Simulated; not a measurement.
# Mg on the Ca site in CaF₂: how the atoms around it move

Mg on the Ca site in CaF₂, a crystal with space group Fm3̄m: neutral, in a supercell of 81 atoms. The atoms were relaxed with PBEsol.

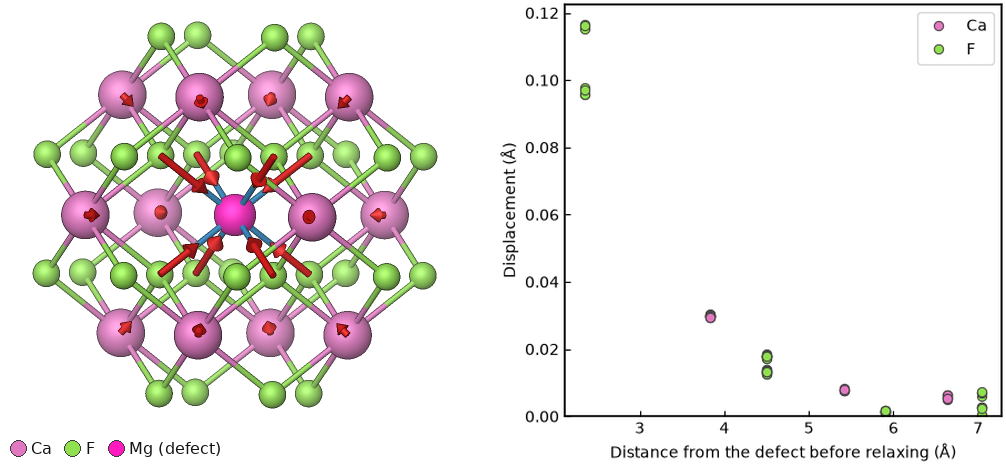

Left: the surroundings of the defect before relaxing, with arrows 13 times as long as the displacements. Right: how far each other atom moves.

The nearest neighbours of the Mg atom are eight F. Their distance from it shrinks from 2.35 to 2.24 Å on average. The largest displacement of another atom is 0.12 Å; beyond 5.7 Å, half the shortest distance between a defect and its periodic image, no atom moves by more than 0.01 Å.

Run time: 81 s on 4 threads of Arm Neoverse V2, shared host (relaxation of atoms, PBEsol, Ca26MgF54, 81 atoms, k-mesh 1×1×1, cutoff 420 eV).
